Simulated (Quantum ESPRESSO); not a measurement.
GdP, space group Fm-3m: vibrational modes at Γ.

Computed with Quantum ESPRESSO 7.5: DFT LDA, scalar-relativistic, plane waves, JTH PAW pseudopotentials. Run with cutoff 40 Ry, 12×12×12 k-mesh, Marzari-Vanderbilt occupations, collinear spin, smearing width 0.02 Ry, acoustic sum rule “simple”, starting moments 7.6 0 μB.

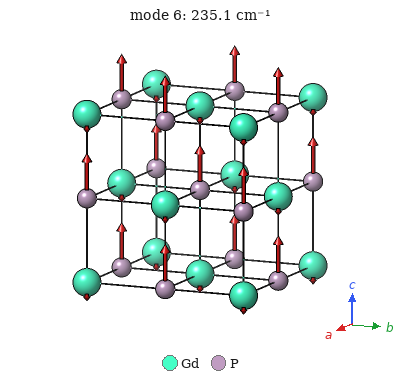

Displacement patterns of mode 6 at Γ; arrows are exaggerated. Some periodic images of atoms are drawn too.

Question: Describe the result.

2 atoms give 6 modes, of which three are translations at zero and 3 are optical. In the optical mode the centre of mass rests, so P takes the share M(Gd)/(M(P) + M(Gd)) = 84 % of the kinetic energy. The highest mode in this list at Γ, 235.1 cm⁻¹, is mostly motion of P (84 % of the kinetic energy).

Measured cost of this study's runs, whether or not they are used above (LDA, spin-polarised, GdP, 2 atoms, k-mesh 12×12×12, cutoff 40 Ry), on shared hosts:

| program | run | hardware | wall time |
| --- | --- | --- | --- |
| Quantum ESPRESSO's pw.x | SCF | 4 MPI ranks of Intel Xeon at 2.70GHz | 42 s |
| Quantum ESPRESSO's ph.x | phonons by linear response | 4 MPI ranks of Intel Xeon at 2.70GHz | 7.3 min |
| Quantum ESPRESSO's dynmat.x | zone-centre modes, IR and Raman | 1 thread of Intel Xeon at 2.70GHz | 0.72 s |

Each time is that of one step. Some steps read the files of earlier runs, which need not all be listed here.

[Hosts, paths, dates, database ids (printed as entryN), source tags and the programs' standing remarks are cut or masked in the printed files.]
